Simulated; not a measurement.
## Run report: C2H5CuN2, molecular dynamics (part 1 of 2)

C2H5CuN2, SMILES CC#[N+][Cu-][NH2], computed with RKS PBE-d3bjatm/6-31G*.

The geometry comes from this level: PBE0-D4/def2-TZVP. Figures and captions count atoms from 1; the log counts them from 0 in places.

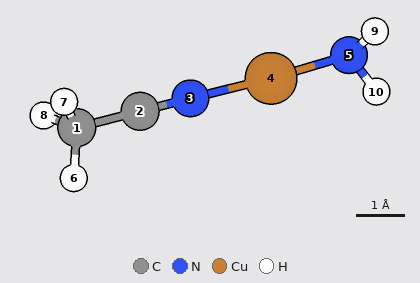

*The input geometry (ball-and-stick view, seen at a tilt; atoms are numbered from 1 in the order of the input). Sticks mark near contacts.*

Bond lengths as drawn: Cu–N 1.82 to 1.83 Å, C–C 1.44 Å, C–H 1.09 Å, C–N 1.15 Å and H–N 1.01 Å.

## The input
```yaml
crystal:
  periodic: [false, false, false]
  atoms:
    - {symbol: C, position_ang: [-0.795381, -1.980879, 1.642833]}
    - {symbol: C, position_ang: [-0.359951, -0.943376, 0.738511]}
    - {symbol: N, position_ang: [-0.014467, -0.117671, 0.020708]}
    - {symbol: Cu, position_ang: [0.531373, 1.213675, -1.108422]}
    - {symbol: N, position_ang: [1.105800, 2.449556, -2.312547]}
    - {symbol: H, position_ang: [-0.435002, -1.770504, 2.651370]}
    - {symbol: H, position_ang: [-1.885827, -2.025000, 1.657348]}
    - {symbol: H, position_ang: [-0.404626, -2.947076, 1.318784]}
    - {symbol: H, position_ang: [0.387314, 3.093174, -2.624915]}
    - {symbol: H, position_ang: [1.870777, 3.028103, -1.983660]}
basis:
  gaussian: {orbitals: "6-31G*"}
hamiltonian: {xc: {name: PBE}, dispersion: d3bjatm}
md: {timestep: 1 fs, n_steps: 20, ensemble: nve, temperature: 500, initial_velocities: maxwell_boltzmann, seed: 679}
```

Launched with:
```bash
dft run in.yaml --threads 4 --pin off --events-out ev --progress --plain --max-ram 10444MiB
```

## Output
```
Functional definition: PBE
  name "PBE"
  cite "Perdew, Burke & Ernzerhof, Phys. Rev. Lett. 77, 3865 (1996) doi:10.1103/PhysRevLett.77.3865"
  parent pbe
  parameter kappa = 0.804
  parameter beta = 0.06672455060314922
  exchange = pbe_x(kappa = kappa, mu = beta*pi^2/3)
  correlation = pbe_c(beta = beta)
1272 factors; their error is unknown
mean field evaluation 1: about -49739.5962 eV, gradient 8.7e1 eV
mean field evaluation 2: about -49283.7804 eV, gradient 5.0e2 eV
mean field evaluation 4: about -49751.5234 eV, gradient 5.1e1 eV
mean field evaluation 8: about -49755.4704 eV, gradient 3.3e0 eV
mean field evaluation 16: about -49755.4433 eV, gradient 2.1e-3 eV
mean field -49755.44333110 eV, -1828.4788169671 hartree, gradient 2.4e-5 eV, S^2 0.000000; 0 other end points of the search recorded, 0 dependent functions left out
the calculation of the forces begins
reference -49755.44337302 eV, -1828.4788185077 hartree; 30, 30 occupied and 76, 76 virtual orbitals, 1272 factors
md step     0: t =     0.00 fs  T =   500.0 K  F+E_penalty+E_count = -49755.61100314 eV  E_kin = 0.517040 eV  conserved = -49755.09396315 eV  (30 SCF iters)
these checks for a lower state are left out or cut short: starts, cluster_reference, orbital_swaps, neighbouring_geometries, increment
1272 factors; their error is unknown
mean field -49755.33596469 eV, -1828.4748713245 hartree, gradient 1.2e-5 eV, S^2 0.000000; 0 other end points of the search recorded, 0 dependent functions left out
[... from here on the field's lines of each further geometry are left out, up to the last ...]
md step     1: t =     1.00 fs  T =   405.5 K  F+E_penalty+E_count = -49755.50394048 eV  E_kin = 0.419268 eV  conserved = -49755.08467201 eV  (34 SCF iters, 3 dispersion substeps)
md step     2: t =     2.00 fs  T =   322.6 K  F+E_penalty+E_count = -49755.40866212 eV  E_kin = 0.333587 eV  conserved = -49755.07507463 eV  (35 SCF iters, 3 dispersion substeps)
md step     3: t =     3.00 fs  T =   356.5 K  F+E_penalty+E_count = -49755.45299519 eV  E_kin = 0.368683 eV  conserved = -49755.08431231 eV  (35 SCF iters, 3 dispersion substeps)
md step     4: t =     4.00 fs  T =   408.5 K  F+E_penalty+E_count = -49755.51472634 eV  E_kin = 0.422405 eV  conserved = -49755.09232133 eV  (34 SCF iters, 3 dispersion substeps)
md step     5: t =     5.00 fs  T =   368.1 K  F+E_penalty+E_count = -49755.46885113 eV  E_kin = 0.380665 eV  conserved = -49755.08818596 eV  (34 SCF iters, 3 dispersion substeps)
md step     6: t =     6.00 fs  T =   272.9 K  F+E_penalty+E_count = -49755.36235810 eV  E_kin = 0.282166 eV  conserved = -49755.08019214 eV  (33 SCF iters, 3 dispersion substeps)
md step     7: t =     7.00 fs  T =   228.7 K  F+E_penalty+E_count = -49755.31233808 eV  E_kin = 0.236500 eV  conserved = -49755.07583818 eV  (35 SCF iters, 3 dispersion substeps)
md step     8: t =     8.00 fs  T =   295.9 K  F+E_penalty+E_count = -49755.38460644 eV  E_kin = 0.305944 eV  conserved = -49755.07866240 eV  (35 SCF iters, 3 dispersion substeps)
md step     9: t =     9.00 fs  T =   432.6 K  F+E_penalty+E_count = -49755.53485437 eV  E_kin = 0.447392 eV  conserved = -49755.08746259 eV  (35 SCF iters, 3 dispersion substeps)
md step    10: t =    10.00 fs  T =   524.5 K  F+E_penalty+E_count = -49755.63529176 eV  E_kin = 0.542328 eV  conserved = -49755.09296357 eV  (34 SCF iters, 3 dispersion substeps)
md step    11: t =    11.00 fs  T =   509.6 K  F+E_penalty+E_count = -49755.61477840 eV  E_kin = 0.526978 eV  conserved = -49755.08780021 eV  (34 SCF iters, 3 dispersion substeps)
md step    12: t =    12.00 fs  T =   448.1 K  F+E_penalty+E_count = -49755.54676591 eV  E_kin = 0.463422 eV  conserved = -49755.08334384 eV  (34 SCF iters, 3 dispersion substeps)
md step    13: t =    13.00 fs  T =   405.7 K  F+E_penalty+E_count = -49755.50258589 eV  E_kin = 0.419519 eV  conserved = -49755.08306666 eV  (35 SCF iters, 3 dispersion substeps)
md step    14: t =    14.00 fs  T =   391.1 K  F+E_penalty+E_count = -49755.48823015 eV  E_kin = 0.404430 eV  conserved = -49755.08380023 eV  (34 SCF iters, 3 dispersion substeps)
md step    15: t =    15.00 fs  T =   385.9 K  F+E_penalty+E_count = -49755.48490405 eV  E_kin = 0.399089 eV  conserved = -49755.08581468 eV  (34 SCF iters, 3 dispersion substeps)
md step    16: t =    16.00 fs  T =   365.5 K  F+E_penalty+E_count = -49755.46266378 eV  E_kin = 0.377997 eV  conserved = -49755.08466661 eV  (34 SCF iters, 3 dispersion substeps)
md step    17: t =    17.00 fs  T =   340.9 K  F+E_penalty+E_count = -49755.43435414 eV  E_kin = 0.352554 eV  conserved = -49755.08180028 eV  (32 SCF iters, 3 dispersion substeps)
md step    18: t =    18.00 fs  T =   343.1 K  F+E_penalty+E_count = -49755.43691902 eV  E_kin = 0.354775 eV  conserved = -49755.08214427 eV  (35 SCF iters, 3 dispersion substeps)
md step    19: t =    19.00 fs  T =   366.5 K  F+E_penalty+E_count = -49755.46437944 eV  E_kin = 0.378941 eV  conserved = -49755.08543806 eV  (34 SCF iters, 3 dispersion substeps)
the calculation of the forces begins
reference -49755.31012473 eV, -1828.4739217234 hartree; 30, 30 occupied and 76, 76 virtual orbitals, 1272 factors
1272 factors; their error is unknown
mean field evaluation 192: about -49754.8472 eV, gradient 1.6e1 eV
mean field -49755.31008249 eV, -1828.4739201711 hartree, gradient 1.7e-5 eV, S^2 0.000000; 1 other end points of the search recorded, 0 dependent functions left out
the calculation of the forces begins
reference -49755.31012473 eV, -1828.4739217234 hartree; 30, 30 occupied and 76, 76 virtual orbitals, 1272 factors
md step    20: t =    20.00 fs  T =   379.9 K  F+E_penalty+E_count = -49755.47701460 eV  E_kin = 0.392854 eV  conserved = -49755.08416059 eV  (33 SCF iters, 3 dispersion substeps)
```

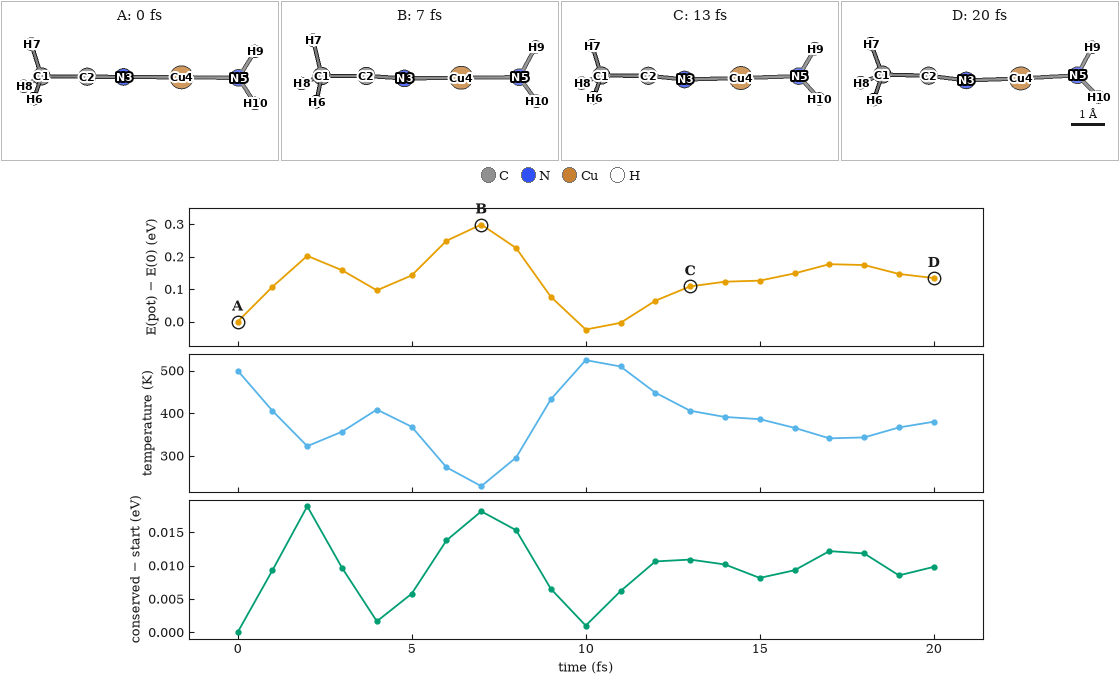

*Frames of the molecular dynamics (ball-and-stick, seen at a tilt) above the curves, on which the letters mark them.*

The trajectory kept here has 21 frames over 20 fs. The temperature starts at 500 K, ranges from 229 to 524 K and averages 406 K over the second half. The potential energy ends 0.134 eV above its first value. The conserved quantity stays within 0.019 eV. After an unweighted best fit of the last frame on the first, the root-mean-square displacement is 0.16 Å.

```
Total energy: -49755.47705684 eV, -1828.4800563651 hartree
Atom 0 at    -0.871289    -1.913774     1.659403 Å, force    -0.173842     0.151468     1.208992 eV/Å
Atom 1 at    -0.370850    -0.934678     0.655465 Å, force     0.935781     1.223974    -0.911812 eV/Å
Atom 2 at     0.142575    -0.136496    -0.106115 Å, force    -1.867026    -2.270282     2.545587 eV/Å
Atom 3 at     0.545674     1.198845    -1.077482 Å, force     0.468158     0.578825    -0.904026 eV/Å
Atom 4 at     0.999867     2.458086    -2.280357 Å, force     1.234751    -0.864529     1.483022 eV/Å
Atom 5 at    -0.453952    -1.722526     2.722873 Å, force    -0.009893     0.032502    -1.456589 eV/Å
Atom 6 at    -2.002301    -1.858928     1.896985 Å, force     1.279618    -0.072684    -0.985810 eV/Å
Atom 7 at    -0.558805    -2.967259     1.398482 Å, force    -0.444018     0.707468     0.049740 eV/Å
Atom 8 at     0.299484     2.903802    -2.811588 Å, force    -1.383285     0.740363    -1.041556 eV/Å
Atom 9 at     1.670807     3.198323    -2.031190 Å, force    -0.040244    -0.227105     0.012452 eV/Å
Dipole moment:    -0.395593    -0.613117     0.756777 e Å
```

## Trajectory as extended XYZ (Å, eV, eV/Å), 21 frames, from step=0 to step=20
```
10
Properties=species:S:1:pos:R:3:forces:R:3 step=0 time_fs=0.0 energy=-49755.61100 temperature=500.0
C    -0.7954   -1.9809    1.6428    0.0833   0.1909  -0.1596
C    -0.3600   -0.9434    0.7385   -0.9836  -2.3223   2.0145
N    -0.0145   -0.1177    0.0207    1.6296   3.8104  -3.3880
Cu    0.5314    1.2137   -1.1084   -0.2211  -0.5304   0.4583
N     1.1058    2.4496   -2.3125   -0.4111  -1.3599   0.8156
H    -0.4350   -1.7705    2.6514    0.0964   0.0073   0.4137
H    -1.8858   -2.0250    1.6573   -0.3995  -0.0741   0.0583
H    -0.4046   -2.9471    1.3188    0.1061  -0.4130  -0.0504
H     0.3873    3.0932   -2.6249   -0.3861   0.3648  -0.2695
H     1.8708    3.0281   -1.9837    0.4860   0.3263   0.1071
10
Properties=species:S:1:pos:R:3:forces:R:3 step=1 time_fs=1.0 energy=-49755.50394 temperature=405.5
C    -0.7992   -1.9771    1.6477    0.6655   0.3257  -1.0273
C    -0.3653   -0.9475    0.7398   -0.5629  -1.5200   1.2260
N    -0.0065   -0.1225    0.0167    1.3375   3.1675  -2.7929
Cu    0.5320    1.2129   -1.1066   -0.1491  -0.4635   0.3428
N     1.1012    2.4569   -2.3184    1.2895  -2.1881   1.7059
H    -0.4213   -1.7594    2.6180    0.2889   0.1281   1.4038
H    -1.8585   -2.0167    1.6297   -1.5828  -0.0767   0.2793
H    -0.4321   -2.9373    1.3213    0.3677  -0.8161  -0.1781
H     0.3971    3.0645   -2.6246   -1.5812   1.4809  -0.8223
H     1.8742    3.0447   -1.9754   -0.0730  -0.0378  -0.1371
10
Properties=species:S:1:pos:R:3:forces:R:3 step=2 time_fs=2.0 energy=-49755.40866 temperature=322.6
C    -0.8025   -1.9731    1.6517    0.9631   0.2194  -1.4667
C    -0.3711   -0.9529    0.7420    0.0511  -0.3221   0.0803
N     0.0024   -0.1252    0.0108    0.8575   2.1418  -1.8565
Cu    0.5325    1.2121   -1.1047   -0.0859  -0.3823   0.2291
N     1.0974    2.4626   -2.3232    2.1270  -2.3661   2.1847
H    -0.4048   -1.7470    2.5980    0.3467   0.1673   1.9415
H    -1.8464   -2.0091    1.6046   -2.2392  -0.0562   0.4615
H    -0.4560   -2.9354    1.3221    0.5091  -0.9556  -0.2107
H     0.3917    3.0499   -2.6322   -1.9820   1.8722  -1.0132
H     1.8768    3.0610   -1.9684   -0.5474  -0.3184  -0.3500
10
Properties=species:S:1:pos:R:3:forces:R:3 step=3 time_fs=3.0 energy=-49755.45299 temperature=356.5
C    -0.8050   -1.9689    1.6545    0.7317  -0.0879  -1.2873
C    -0.3769   -0.9586    0.7443    0.7192   0.9597  -1.1365
N     0.0119   -0.1264    0.0036    0.3061   1.0132  -0.8237
Cu    0.5331    1.2113   -1.1028   -0.0356  -0.2885   0.1195
N     1.0951    2.4668   -2.3264    1.4933  -1.6730   1.9640
H    -0.3850   -1.7330    2.5967    0.1318   0.0481   1.7337
H    -1.8557   -2.0020    1.5840   -1.9374  -0.0128   0.6380
H    -0.4750   -2.9427    1.3208    0.5058  -0.7605  -0.1227
H     0.3674    3.0533   -2.6495   -1.1300   1.2169  -0.6284
H     1.8743    3.0742   -1.9647   -0.7850  -0.4153  -0.4565
10
Properties=species:S:1:pos:R:3:forces:R:3 step=4 time_fs=4.0 energy=-49755.51473 temperature=408.5
C    -0.8070   -1.9647    1.6563    0.1407  -0.4817  -0.6980
C    -0.3821   -0.9635    0.7457    1.3099   2.0575  -2.1739
N     0.0216   -0.1269   -0.0042   -0.2100   0.0090   0.1042
Cu    0.5336    1.2104   -1.1009    0.0028  -0.1872   0.0113
N     1.0939    2.4698   -2.3283    0.1018  -0.7786   1.3528
H    -0.3640   -1.7186    2.6119   -0.2927  -0.1888   0.9691
H    -1.8835   -1.9951    1.5695   -0.9216   0.0337   0.8124
H    -0.4892   -2.9572    1.3184    0.3968  -0.3197   0.0498
H     0.3323    3.0683   -2.6728    0.2192   0.1722   0.0080
H     1.8642    3.0834   -1.9655   -0.7470  -0.3162  -0.4358
10
Properties=species:S:1:pos:R:3:forces:R:3 step=5 time_fs=5.0 energy=-49755.46885 temperature=368.1
C    -0.8088   -1.9610    1.6575   -0.4558  -0.8348  -0.0625
C    -0.3863   -0.9667    0.7454    1.7346   2.8018  -2.8731
N     0.0312   -0.1274   -0.0119   -0.6204  -0.7384   0.8075
Cu    0.5341    1.2094   -1.0989    0.0354  -0.0871  -0.0967
N     1.0927    2.4723   -2.3292   -1.2155  -0.2773   0.7417
H    -0.3457   -1.7060    2.6364   -0.7305  -0.4292   0.0846
H    -1.9201   -1.9879    1.5628    0.2100   0.0633   0.9387
H    -0.4996   -2.9747    1.3165    0.2495   0.1895   0.2365
H     0.2992    3.0850   -2.6960    1.2551  -0.6336   0.5239
H     1.8470    3.0896   -1.9704   -0.4626  -0.0542  -0.3007
```

Cost: a run of the calculation behind this (10 atoms in its input) took 13 s (wall time) on 4 threads of Intel Xeon 6975P-C. The host was shared, and the program was a development build.
